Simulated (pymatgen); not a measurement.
# From the angles of a powder pattern to the lattice

A cubic substance gives the powder pattern below with neutrons of 1.594 Å. The first seven lines stand at 2θ = 22.35°, 31.82°, 39.23°, 45.62°, 51.37°, 56.69° and 71.11°. What is the lattice, and how long is the edge of its cell?

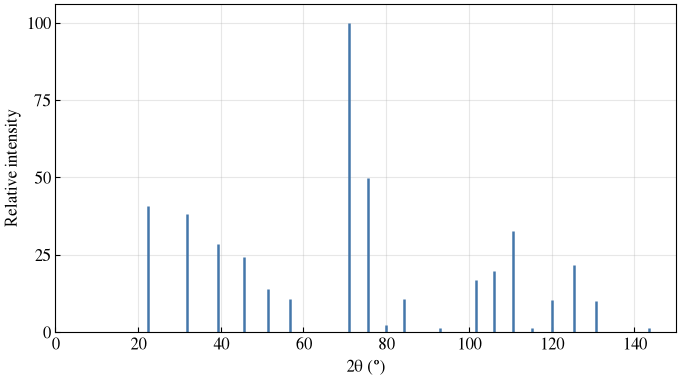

**Answer.**

For a cubic cell sin² θ = λ²(h² + k² + l²)/(4a²), so the values of sin² θ stand to each other as sums of three squares. Divided by the first they are whole numbers already:

| 2θ (°) | sin² θ | ratio to the first | whole number | hkl | a (Å) |
| --- | --- | --- | --- | --- | --- |
| 22.35 | 0.03756 | 1.000 | 1 | 100 | 4.112 |
| 31.82 | 0.07515 | 2.001 | 2 | 110 | 4.112 |
| 39.23 | 0.11269 | 3.000 | 3 | 111 | 4.112 |
| 45.62 | 0.15029 | 4.001 | 4 | 200 | 4.112 |
| 51.37 | 0.18786 | 5.001 | 5 | 210 | 4.112 |
| 56.69 | 0.22542 | 6.001 | 6 | 211 | 4.112 |
| 71.11 | 0.33812 | 9.002 | 9 | 221 | 4.112 |

The sums are 1, 2, 3, 4, 5, 6, 9. Lines such as (100), which mixes even and odd indices and has an odd sum, rule out both face and body centring, so the lattice is primitive. Each line then gives a = λ√(h² + k² + l²)/(2 sin θ); the mean is 4.112 Å. The pattern is a simulation for GdB₆, whose cell in it measures 4.112 Å. Lines under 1 % of the strongest are left out.

Measured cost: 1.2 s on 1 thread of Arm Neoverse V2, shared host (pymatgen, neutron powder pattern, GdB6).
